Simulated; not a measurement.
**CHNO: one molecule under many settings**

How do the results and run time of CHNO respond when the settings are drawn wide?

The runs use an electronic-structure code, Gaussian basis; the settings change from run to run.

**1. The geometry**

The geometry comes from an earlier relaxation with PBE0-D4 in a triple-zeta def2 set; it is a stationary point.

4 atoms, charge 0, spin multiplicity 1.

Atoms are counted from 1 here; the program's logs count them from 0.

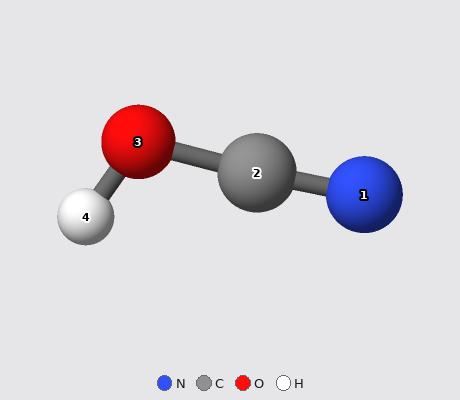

The structure; nitrogen blue, carbon grey, oxygen red, hydrogen white; atoms are numbered from 1 in the order of the file.

Coordinates:

```
N    -1.3282   -0.1795    0.8805
C    -0.4186    0.0566    0.2129
O     0.5696    0.3826   -0.5498
H     1.2327   -0.3201   -0.5639
```

**2. wB97/6-31G**

Set apart from the defaults: a point charge of 1.00 e beside it.

Contents of in.yaml:

```yaml
crystal:
  periodic: [false, false, false]
  atoms:
    - {symbol: N, position_ang: [-1.328153, -0.179499, 0.880489]}
    - {symbol: C, position_ang: [-0.418574, 0.056646, 0.212936]}
    - {symbol: O, position_ang: [0.569586, 0.382596, -0.549776]}
    - {symbol: H, position_ang: [1.232742, -0.320142, -0.563949]}
basis:
  gaussian: {orbitals: 6-31G, point_charges: [{charge: 1.00, position_ang: [6.134, -0.669, 0.094]}]}
hamiltonian: {xc: {name: wB97}}
output: {forces: true}
```

Run with:

```console
> dft run in.yaml --threads 2 --pin off --events-out ev --progress --plain --max-ram 32768MiB --backend cpu
```

The program printed:

```text
Functional definition: wB97
  name "wB97"
  cite "Chai & Head-Gordon, J. Chem. Phys. 128, 084106 (2008) doi:10.1063/1.2834918"
  cite "Becke, J. Chem. Phys. 107, 8554 (1997) doi:10.1063/1.475007"
  parameter omega = 0.4/bohr
  parameter cx1 = 1.13116
  parameter cx2 = -2.74915
  parameter cx3 = 12.0900
  parameter cx4 = -5.71642
  parameter css1 = -2.55352
  parameter css2 = 11.8926
  parameter css3 = -26.9452
  parameter css4 = 17.0927
  parameter cos1 = 3.99051
  parameter cos2 = -17.0066
  parameter cos3 = 1.07292
  parameter cos4 = 8.88211
  # The coefficients of nought are those of the uniform gas.
  exchange = spin_sum(e_x_unif_sr(omega)*poly(b97_u_x, 1, cx1, cx2, cx3, cx4)) + exact_x_lr(omega)
  correlation = spin_sum(e_c_pw_same_spin*poly(b97_u_same, 1, css1, css2, css3, css4))
      + integral(e_c_pw_opposite_spin*poly(b97_u_opposite, 1, cos1, cos2, cos3, cos4))
366 factors; integrals over basis functions are off by at most 2.2e-4 eV
142 factors; integrals over basis functions are off by at most 1.6e-5 eV
mean field evaluation 1: about -4581.1973 eV, gradient 4.5e1 eV
mean field evaluation 2: about -4578.9733 eV, gradient 5.8e1 eV
mean field evaluation 4: about -4585.6322 eV, gradient 2.9e0 eV
mean field evaluation 8: about -4585.6435 eV, gradient 1.3e-1 eV
mean field evaluation 16: about -4585.6436 eV, gradient 1.9e-5 eV
mean field -4585.64363823 eV, -168.5192954440 hartree, gradient 1.9e-5 eV, S^2 0.000000; 0 other end points of the search recorded, 0 dependent functions left out
the calculation of the forces begins
reference -4585.64363451 eV, -168.5192953074 hartree; 11, 11 occupied and 18, 18 virtual orbitals, 366 factors
Total energy: -4585.64363451 eV, -168.5192953074 hartree
Atom 0 at    -1.328153    -0.179499     0.880489 Å, force    -1.717622    -0.485494     1.305863 eV/Å
Atom 1 at    -0.418574     0.056646     0.212936 Å, force    -0.214100     0.250291    -0.048655 eV/Å
Atom 2 at     0.569586     0.382596    -0.549776 Å, force     1.404174     0.413190    -0.925078 eV/Å
Atom 3 at     1.232742    -0.320142    -0.563949 Å, force     0.432238    -0.193349    -0.349604 eV/Å
Dipole moment:     0.638137    -0.235785    -0.264512 e Å
```

Wall time 1.9 s (2 threads of AMD EPYC 7R13, shared host).

Largest force 2.212 eV/Å, dipole 3.51 D.

**3. B97M-V/def2-TZVP**

Options: charge -1, multiplicity 2, density fitting with cc-pVTZ-jkfit, finite nuclei, relativity set to none, the search for lower states set to light.

in.yaml: that of step 2 with these lines changed.

```diff
@@ -8,4 +8,6 @@
 basis:
-  gaussian: {orbitals: 6-31G, point_charges: [{charge: 1.00, position_ang: [6.134, -0.669, 0.094]}]}
-hamiltonian: {xc: {name: wB97}}
-output: {forces: true}
+  gaussian: {orbitals: def2-TZVP, fitting: {mean_field: cc-pVTZ-jkfit}, nuclear_model: gaussian}
+total_charge: -1
+magnetization: {spin_polarized: true, initial_magnetization: 1}
+hamiltonian: {xc: {name: B97M-V}, pseudopotentials: {relativity: none}}
+scf: {lower_state_search: light}
```

Launched as before.

The program printed:

```text
Functional definition: B97M-V
  name "B97M-V"
  cite "Mardirossian & Head-Gordon, J. Chem. Phys. 142, 074111 (2015) doi:10.1063/1.4907719"
  cite "Becke, J. Chem. Phys. 107, 8554 (1997) doi:10.1063/1.475007"
  cite "Vydrov & Van Voorhis, J. Chem. Phys. 133, 244103 (2010) doi:10.1063/1.3521275"
  # Of w^i u^j: cxij and so on, Table III.
  parameter cx00 = 1.000
  parameter cx01 = 1.308
  parameter cx02 = 1.901
  parameter cx10 = 0.416
  parameter cx11 = 3.070
  parameter css00 = 1.000
  parameter css02 = -1.855
  parameter css10 = -5.668
  parameter css32 = -20.497
  parameter css42 = -20.364
  parameter cos00 = 1.000
  parameter cos01 = 1.573
  parameter cos03 = -6.298
  parameter cos10 = 2.535
  parameter cos32 = -6.427
  parameter b = 6.0
  parameter c = 0.01
  gx(w, u) = cx00 + cx01*u + cx02*u^2 + (cx10 + cx11*u)*w
  gss(w, u) = css00 + css02*u^2 + css10*w + (css32*w^3 + css42*w^4)*u^2
  gos(w, u) = cos00 + cos01*u + cos03*u^3 + cos10*w + cos32*w^3*u^2
  exchange = spin_sum(e_x_unif_s*gx(b97_w, b97_u_x))
  correlation = spin_sum(e_c_pw_mod_same_spin*gss(b97_w, b97_u_same))
      + integral(e_c_pw_mod_opposite_spin*gos(b97_w_opposite, b97_u_opposite)) + vv10(b, c)
267 factors; integrals over basis functions are off by at most 6.7e-1 eV
mean field evaluation 1: about -4585.2746 eV, gradient 2.8e1 eV
mean field evaluation 2: about -4565.4018 eV, gradient 7.1e1 eV
mean field evaluation 4: about -4588.4370 eV, gradient 2.7e0 eV
mean field evaluation 8: about -4588.4682 eV, gradient 8.4e-2 eV
mean field evaluation 16: about -4588.4683 eV, gradient 1.0e-4 eV
mean field -4588.46827312 eV, -168.6230988616 hartree, gradient 2.1e-5 eV, S^2 0.751283; 0 other end points of the search recorded, 0 dependent functions left out
reference -4588.46831544 eV, -168.6231004169 hartree; 12, 11 occupied and 87, 88 virtual orbitals, 267 factors
Total energy: -4588.46831544 eV, -168.6231004169 hartree
```

Wall time 8 s (2 threads of AMD EPYC 7R13, shared host).

⟨S²⟩ 0.751.

**4. revPBE/pcseg-2**

This run has charge -1, multiplicity 2, D3(BJ) with three-body dispersion, high accuracy, the search for lower states set to light.

in.yaml: that of step 3 with these lines changed.

```diff
@@ -8,6 +8,8 @@
 basis:
-  gaussian: {orbitals: def2-TZVP, fitting: {mean_field: cc-pVTZ-jkfit}, nuclear_model: gaussian}
+  gaussian: {orbitals: pcseg-2}
 total_charge: -1
 magnetization: {spin_polarized: true, initial_magnetization: 1}
-hamiltonian: {xc: {name: B97M-V}, pseudopotentials: {relativity: none}}
+hamiltonian: {xc: {name: revPBE}, dispersion: d3bjatm}
+accuracy: high
 scf: {lower_state_search: light}
+output: {forces: true}
```

Same command.

The program printed:

```text
Functional definition: revPBE
  name "revPBE"
  cite "Zhang & Yang, Phys. Rev. Lett. 80, 890 (1998) doi:10.1103/PhysRevLett.80.890"
  cite "Perdew, Burke & Ernzerhof, Phys. Rev. Lett. 77, 3865 (1996) doi:10.1103/PhysRevLett.77.3865"
  parameter kappa = 1.245
  parameter beta = 0.06672455060314922
  exchange = pbe_x(kappa = kappa, mu = beta*pi^2/3)
  correlation = pbe_c(beta = beta)
1704 factors; integrals over basis functions are off by at most 3.6e-9 eV
mean field evaluation 1: about -4585.1453 eV, gradient 3.1e1 eV
mean field evaluation 2: about -4553.8763 eV, gradient 8.7e1 eV
mean field evaluation 4: about -4588.8871 eV, gradient 3.7e0 eV
mean field evaluation 8: about -4588.8712 eV, gradient 3.3e-1 eV
mean field evaluation 16: about -4588.8712 eV, gradient 3.7e-4 eV
mean field evaluation 32: about -4588.8712 eV, gradient 3.6e-8 eV
mean field -4588.87117864 eV, -168.6379053664 hartree, gradient 3.6e-8 eV, S^2 0.750419; 0 other end points of the search recorded, 0 dependent functions left out
the calculation of the forces begins
reference -4588.87118195 eV, -168.6379054882 hartree; 12, 11 occupied and 92, 93 virtual orbitals, 1704 factors
Total energy: -4588.98223626 eV, -168.6419866586 hartree
Atom 0 at    -1.328153    -0.179499     0.880489 Å, force    -2.304216    -0.750402     1.773292 eV/Å
Atom 1 at    -0.418574     0.056646     0.212936 Å, force     1.538366     0.804324    -1.347731 eV/Å
Atom 2 at     0.569586     0.382596    -0.549776 Å, force    -1.813107     2.430923    -0.236476 eV/Å
Atom 3 at     1.232742    -0.320142    -0.563949 Å, force     2.578957    -2.484845    -0.189084 eV/Å
Dipole moment:    -0.611842     0.478972     0.104562 e Å
```

Wall time 9.5 s (2 threads of AMD EPYC 7R13, shared host).

Largest force 3.586 eV/Å, ⟨S²⟩ 0.750.

**5. r2SCAN0/cc-pVTZ-DK**

This run has charge +1, multiplicity 2, atoms shaken by 0.08 Å, finite nuclei.

Contents of in.yaml:

```yaml
crystal:
  periodic: [false, false, false]
  atoms:
    - {symbol: N, position_ang: [-1.392700, -0.001251, 0.947959]}
    - {symbol: C, position_ang: [-0.387665, -0.030697, 0.200798]}
    - {symbol: O, position_ang: [0.584142, 0.465136, -0.620576]}
    - {symbol: H, position_ang: [1.243085, -0.327288, -0.733009]}
basis:
  gaussian: {orbitals: cc-pVTZ-DK, nuclear_model: gaussian}
total_charge: 1
magnetization: {spin_polarized: true, initial_magnetization: 1}
hamiltonian: {xc: {name: r2SCAN0}}
output: {forces: true}
```

Same command.

The program printed:

```text
Functional definition: r2SCAN0
  name "r2SCAN0"
  cite "Bursch, Neugebauer, Ehlert & Grimme, J. Chem. Phys. 156, 134105 (2022) doi:10.1063/5.0086040"
  cite "Furness, Kaplan, Ning, Perdew & Sun, J. Phys. Chem. Lett. 11, 8208 (2020) doi:10.1021/acs.jpclett.0c02405"
  cite "Furness, Kaplan, Ning, Perdew & Sun, J. Phys. Chem. Lett. 11, 9248 (2020) doi:10.1021/acs.jpclett.0c03077"
  parent r2scan
  parameter a = 0.25
  parameter k0 = 0.174
  parameter k1 = 0.065
  parameter a1 = 4.9479
  exchange = (1 - a)*r2scan_x(k0 = k0, k1 = k1, a1 = a1) + a*exact_x
  correlation = r2scan_c
579 factors; their error is unknown
mean field evaluation 1: about -4572.2154 eV, gradient 4.2e1 eV
mean field evaluation 2: about -4562.1419 eV, gradient 6.6e1 eV
mean field evaluation 4: about -4577.4817 eV, gradient 5.4e0 eV
mean field evaluation 8: about -4577.6121 eV, gradient 1.8e-1 eV
mean field evaluation 16: about -4577.6113 eV, gradient 6.3e-3 eV
mean field evaluation 32: about -4577.6113 eV, gradient 4.5e-5 eV
mean field -4577.61126519 eV, -168.2241111793 hartree, gradient 1.8e-5 eV, S^2 0.771791; 2 other end points of the search recorded, 0 dependent functions left out
the calculation of the forces begins
reference -4577.61126968 eV, -168.2241113445 hartree; 11, 10 occupied and 93, 94 virtual orbitals, 579 factors
Total energy: -4577.61126968 eV, -168.2241113445 hartree
Relativity: scalar
Atom 0 at    -1.392700    -0.001251     0.947959 Å, force     3.098520    -0.615977    -2.215884 eV/Å
Atom 1 at    -0.387665    -0.030697     0.200798 Å, force     1.115733     3.794757    -1.631547 eV/Å
Atom 2 at     0.584142     0.465136    -0.620576 Å, force    -3.369262    -4.910874     3.990723 eV/Å
Atom 3 at     1.243085    -0.327288    -0.733009 Å, force    -0.844991     1.732094    -0.143293 eV/Å
Dipole moment:     0.480685    -0.312647    -0.227029 e Å
```

Run time: 11 s. Hardware: 2 threads of AMD EPYC 7R13, shared host.

Largest force 7.169 eV/Å, ⟨S²⟩ 0.772.

**6. CCSD(T)/def2-TZVPD**

Contents of in.yaml:

```yaml
crystal:
  periodic: [false, false, false]
  atoms:
    - {symbol: N, position_ang: [-1.328153, -0.179499, 0.880489]}
    - {symbol: C, position_ang: [-0.418574, 0.056646, 0.212936]}
    - {symbol: O, position_ang: [0.569586, 0.382596, -0.549776]}
    - {symbol: H, position_ang: [1.232742, -0.320142, -0.563949]}
basis:
  gaussian: {orbitals: def2-TZVPD}
hamiltonian: {xc: {name: HF}}
correlation: {method: ccsd_t}
```

The command is unchanged.

The program printed:

```text
Functional definition: HF
  name "HF"
  cite "Fock, Z. Phys. 61, 126 (1930) doi:10.1007/BF01340294"
  parent pbe
  exchange = exact_x
  correlation = 0
798 factors; integrals over basis functions are off by at most 1.1e-3 eV
mean field evaluation 1: about -4562.8795 eV, gradient 3.8e1 eV
mean field evaluation 2: about -4562.8818 eV, gradient 3.8e1 eV
mean field evaluation 4: about -4565.9426 eV, gradient 4.2e0 eV
mean field evaluation 8: about -4566.0158 eV, gradient 1.9e-1 eV
mean field evaluation 16: about -4565.9997 eV, gradient 2.0e0 eV
mean field -4566.01597489 eV, -167.7979921203 hartree, gradient 1.7e-6 eV, S^2 0.000000; 0 other end points of the search recorded, 0 dependent functions left out
3 core orbitals not correlated: weight in the atoms' cores, before any rotation towards them, 1.000 or more for the frozen orbitals, at most 0.000 for the correlated occupied ones
reference -4566.01597489 eV, -167.7979921203 hartree; 8, 8 occupied and 112, 112 virtual orbitals, 798 factors
second order -15.60256822 eV of doubles, -0.00000000 eV of singles
cycle   1  -15.10957681 eV  change    4.9e-1 eV  update   9.7e-2
cycle   2  -15.54915887 eV  change   -4.4e-1 eV  update   3.0e-2
cycle   3  -15.64721311 eV  change   -9.8e-2 eV  update   1.4e-2
cycle   4  -15.63932054 eV  change    7.9e-3 eV  update   3.4e-3
cycle   5  -15.64025724 eV  change   -9.4e-4 eV  update   1.4e-3
cycle   6  -15.64114119 eV  change   -8.8e-4 eV  update   3.5e-4
cycle   7  -15.64103227 eV  change    1.1e-4 eV  update   1.5e-4
cycle   8  -15.64103058 eV  change    1.7e-6 eV  update   5.3e-5
cycle   9  -15.64104434 eV  change   -1.4e-5 eV  update   1.9e-5
perturbative correction -0.73066610 eV, -0.0268514839 hartree
Total energy: -4582.38768533 eV, -168.3996413819 hartree
```

Wall time 11 s (2 threads of AMD EPYC 7R13, shared host); peak memory 0.47 GiB.

T1 0.014.

(Continued in part 2 of 2.)
